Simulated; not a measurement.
Cr₂C

Input file:

```
crystal:
  lattice:
    - [2.8341826604, 0.0, 0.0]
    - [-1.4170913302, 2.4544741829, 0.0]
    - [0.0, 0.0, 4.2589360976]
  atoms:
    - { symbol: Cr, position: [0.3333333333, 0.6666666667, 0.7532927], spin: 3.0 }
    - { symbol: Cr, position: [0.6666666667, 0.3333333333, 0.2467073], spin: 3.0 }
    - { symbol: C, position: [0.0, 0.0, 0.5] }
hamiltonian:
  xc: lda
  pseudopotentials: { kind: paw }
magnetization:
  spin_polarized: true
kpoints:
  mp_grid: { grid: [11, 11, 6] }
scf:
  occupations: { method: fermi_dirac, width: 0.05 }
output:
  forces: true
  stress: true
  eigenvalues: true
  write_density: true
  write_potential: true
  elf: true
  volumetric_format: npy
```

Command:

```sh
dft run input.yaml --threads 2 --pin off --max-ram 5632MiB --backend cpu --events-out ev --progress --plain --runs-dir out
```

Below, planes, directions and counts refer to the conventional cell (a = 2.83 Å, b = 2.83 Å, c = 4.26 Å, α = 90.00°, β = 90.00°, γ = 120.00°).

Space group P-3m1; a structure from a database of computed crystals, not necessarily the ambient phase; not relaxed (largest force 0.6 eV/Å); computed pressure about −17 GPa in this cell; the program warned that a starting moment wasn't kept; spin-polarised, but the moments vanished.

The calculation used Kohn-Sham DFT of a periodic cell, LDA, built-in PAW.

### What can the converged valence pseudo-density and electron localisation function tell about the bonding?

Cr–C (1.96 Å): ρ is about 0.76 e/Å³ halfway; the ELF peaks at about 0.75 in the valence shell of C, 0.6 Å from its nucleus, and is about 0.30 at the midpoint.

### Metal or insulator at this level of theory?

It is gapless in this calculation (a metal or semimetal).

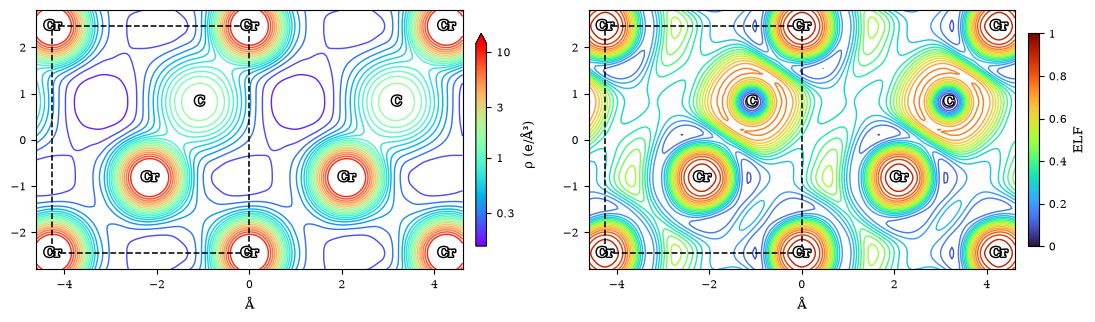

Computed valence pseudo-density and electron localisation function on the (110) plane of the conventional cell, in this order. 

Time and hardware: the LDA single point behind this (3 atoms in its input) took 6.7 s of wall time on 2 threads of Arm Neoverse V2, with a peak memory of 0.38 GiB. The host was shared with other jobs. The program was a development build.
